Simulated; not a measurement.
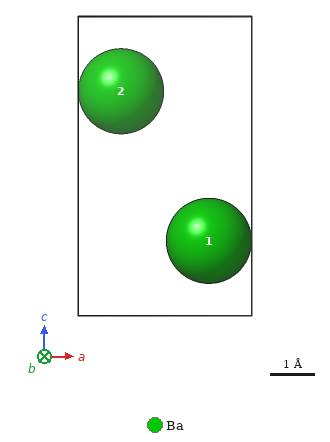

**Figure 1.** The input geometry (spheres-only view of the cell of the calculation, along the b axis; atoms are numbered from 1 in the order of the input).

Ba: single-point calculation

The run: single-point calculation of Ba (Cmcm, 2 atoms in the cell). Method and program: DFT PBEsol, scalar-relativistic, plane waves, PAW, no spin polarisation.

The structure derives from a Materials Project entry. It belongs to a series of runs on one base structure; here: a random strain and shift of atoms within the space group. Figures and captions count atoms from 1; the log counts them from 0 in places.

## Input
```yaml
crystal:
  lattice:
    - [3.5218778132, -2.4411454127, 0.0]
    - [3.5218778132, 2.4411454127, 0.0]
    - [0.0, 0.0, 6.9109276261]
  atoms:
    - { symbol: Ba, position: [0.7527336723, 0.2472663277, 0.25] }
    - { symbol: Ba, position: [0.2472663277, 0.7527336723, 0.75] }
basis:
  ecutwfc: 420
kpoints:
  mp_grid: { grid: [10, 10, 6] }
hamiltonian:
  xc: pbesol
scf:
  occupations: { method: gaussian, width: 0.1 }
output:
  forces: true
  stress: true
  eigenvalues: true
  populations: true
```

Machine: 1 thread of an Arm (aarch64) CPU, shared host.

## What the program printed
```
Engine: dft, aarch64-unknown-linux-gnu
Pseudopotentials: kind: paw
Pseudopotential: Ba, paw, valence charge 10, recommended cutoff 420 eV (normal), Ba.paw
Functional definition: PBEsol
  exchange = pbesol_x
  correlation = pbesol_c
Crystal: 2 atoms, lattice volume = 118.832 Å³
Basis set: ecut = 420 eV, 2341 PW (Γ), exchange–correlation on 60×60×96 points (8 copies of the dense FFT grid, shifted against one another)
Bands: 14, of which v1, the nominal top of the filled ones, is band 10 counted from 1 (9 counted from 0)
Symmetry: 8 space group operations
Space group: Cmcm (ITA 63), of the structure as read, at distance tolerance 4.9e-5 Å
k-points: 124 of 600
Non-local potential: Ba, projectors of the file, l = 0: 3, l = 1: 2, l = 2: 2, l = 3: 2
PAW form: soft (Blöchl's): semilocal exchange-correlation on the pseudo side does not see the compensation charge
PAW frozen core: Ba, regenerated for the run's functional, and the local potential with it (the file was generated under x = pbe(κ = 0.804, μ = 0.2195149727645171), c = pbe(β = 0.06672455060314922))
PAW one-centre angular grid: Ba, 194 points (default); XC on 64 Gauss nodes
Initial density: superposition of atomic densities (neutral atoms: chi_scale 0, normalization atom), corrected by the library's trained network
Initial wavefunctions: pseudopotential atomic-orbital guess
Functional: x = pbesol(κ = 0.804, μ = 0.12345679012345678), c = pbesol(β = 0.046)
SCF iter   1: F=—  HF=-11725.221422 eV  |F-HF|=—  |Δ(HF+E_count)|=         —  Δρ=1.77e-3  dr2=3.44e-3  ethr=1.77e-3  ⟨swp⟩=6.2  Hψ=11264  notcnv=0
preconditioner: auto → Kerker (q_TF=auto, 2.027 Å⁻¹)  [metal: Δε(μ)=0.014 eV  Ē_g=1.698 eV  σ=0.100 eV  W_gap=0.08  n_scr=22 (ndim 8)  ℏωp=6.8 eV  f_vac=0.000  D(μ)=2.59/eV (n_scr^D=18)]
SCF iter   2: F=—  HF=-11725.221524 eV  |F-HF|=—  |Δ(HF+E_count)|=   1.02e-4  Δρ=1.13e-3  dr2=1.67e-3  ethr=1.72e-5  ⟨swp⟩=2.3  Hψ=3664  notcnv=0
SCF iter   3: F=—  HF=-11725.221574 eV  |F-HF|=—  |Δ(HF+E_count)|=   4.99e-5  Δρ=1.45e-4  dr2=1.99e-5  ethr=8.37e-6  ⟨swp⟩=2.5  Hψ=2404  notcnv=0
SCF iter   4: F=—  HF=-11725.221591 eV  |F-HF|=—  |Δ(HF+E_count)|=   1.69e-5  Δρ=6.00e-5  dr2=2.09e-6  ethr=9.93e-8  ⟨swp⟩=2.5  Hψ=3029  notcnv=0
iter 5 did not close the SCF: its close was put off for the readings that it lacked (scf_convergence_deferred on its scf_iter line)
SCF iter   5: F=-11725.221594 eV  HF=-11725.221594 eV  |F-HF|=4.35e-8  |Δ(HF+E_count)|=   2.96e-6  Δρ=6.53e-6  dr2=5.15e-8  ethr=1.05e-8  ⟨swp⟩=2.9  Hψ=2989  notcnv=0
SCF iter   6: F=-11725.221594 eV  HF=-11725.221594 eV  |F-HF|=1.04e-9  |Δ(HF+E_count)|=   4.73e-8  Δρ=1.41e-6  dr2=2.50e-9  ethr=2.58e-10  ⟨swp⟩=3.7  Hψ=8338  notcnv=0
SCF 1 converged in 6 iterations: F = -11725.221594 eV  dr2 = 2.50e-9
  greatest PAW one-centre occupation: 0.960 electrons in one spin orbital (limit 2), on the Ba atom at site 1 (counted from 0), in its partial waves of l = 0
```

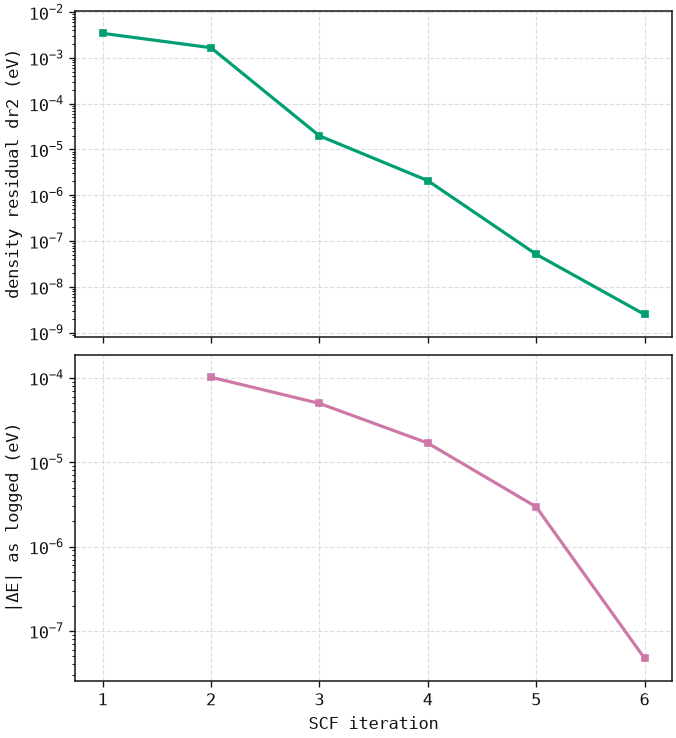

**Figure 2.** Convergence of the self-consistent field: density residual dr2 and size of the energy change against the SCF iteration. The residual falls at every step.

```
SCF converged after 6 iterations
Free energy (F): -11725.221594 eV
Harris-Foulkes:  -11725.221594 eV  (|F-HF|=1.04e-9)
Internal energy: -11725.208647 eV  (E = F + TS)
E sigma→0 (E₀):  -11725.215120 eV
Entropy (-TS):   -0.012947 eV (-6.473 meV/atom)
Fermi energy:    6.145516 eV
--- Per-component energies (eV) ---
  E_band       = -160.987478
  E_kinetic    = 333.468310
  E_local      = -726.843470  (includes V_loc(G=0)·N_el)
  E_nonlocal   = 117.035498
  E_hartree    = 228.141108
  E_xc         = -330.452491
  E_vxc        = -266.951314  (∫ρ·V_xc dr)
  E_paw        = -10281.008866  (= ΣΔE_a)
  E_vpaw       = -73.979196  (= ΣTr[D̂ρ^β])
  E_aug_tail   = -0.000004  (compensation charges beyond the density's cutoff)
  E_ewald      = -1065.851599
  E_core_change = 0.302866  (= ΣΔE_core)
  E_smearing   = -0.012947  (= −TS)
  E_closure    = 0.000000  (closes the sum)
  Σ components = -11725.221594   (vs F -11725.221594, Δ=0.00e0)
--- Forces (eV/Å), atoms counted from 1 ---
  atom   1  Ba     0.00000000     0.01897258     0.00000000
  atom   2  Ba     0.00000000    -0.01897258     0.00000000
  max |Σ_I F_I| component: 6.94e-18 eV/Å
--- Stress (GPa, compression-positive) ---
       -0.440935       0.000000       0.000000
        0.000000      -0.137792       0.000000
        0.000000       0.000000       0.021936
  P = ⅓ Tr σ = -0.1856 GPa (-1.856 kbar)
--- Band table (eV; the first three rows and the last of 124) ---
  k-point 0: bands = ["-22.5842", "-22.5242", "-8.0472", "-7.6623", "-7.4812", "-7.4791", "-7.4724", "-7.4640", "3.3817", "5.2407", "6.9069", "7.6323", "8.0040", "8.0041"]
  k-point 1: bands = ["-22.5802", "-22.5283", "-8.0112", "-7.6501", "-7.5065", "-7.4856", "-7.4810", "-7.4792", "3.5236", "5.1949", "6.9662", "7.4278", "7.9591", "8.0257"]
  k-point 2: bands = ["-22.5693", "-22.5393", "-7.9108", "-7.6234", "-7.6127", "-7.5211", "-7.4806", "-7.4795", "3.9176", "4.9552", "7.1390", "7.2111", "7.7187", "7.7312"]
  k-point 123: bands = ["-22.5092", "-22.5092", "-7.9345", "-7.9345", "-7.7463", "-7.7463", "-7.6825", "-7.6825", "5.9310", "5.9310", "6.3334", "6.3334", "8.0266", "8.0266"]
--- Löwdin populations: 2 sites ---
  site symbol       q [e]
     0     Ba      9.3903
     1     Ba      9.3903
  spilling = 0.060970 (of n_electrons = 20.000000)
```

## File populations.tsv
```
# site	symbol	l	j	q
# orbitals = lowdin
# n_electrons = 20.000000
# spilling = 0.060970
0	Ba	0_5S	-	1.987381
0	Ba	0_6S	-	1.414242
0	Ba	1_5P	-	5.988672
1	Ba	0_5S	-	1.987381
1	Ba	0_6S	-	1.414242
1	Ba	1_5P	-	5.988672
```

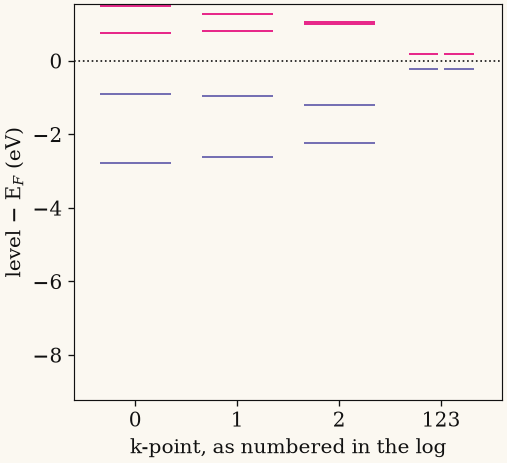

**Figure 3.** Kohn–Sham levels near the Fermi level (dotted) at the few k-points that the log prints; levels within 0.02 eV of each other stand side by side. The system is metallic on the full mesh.

## Key numbers

| quantity | value |
| --- | --- |
| outcome | converged |
| space group (tolerance 0.01 Å) | Cmcm (63) |
| electrons treated | 20 |
| free energy | −11725.2216 eV |
| Fermi energy | 6.146 eV |
| gap on the k-point mesh | none (metallic) |
| pressure | −0.19 GPa |
| largest force (length of the vector) | 0.019 eV/Å |
| wall time | 15 s |
| peak memory | 0.45 GiB |
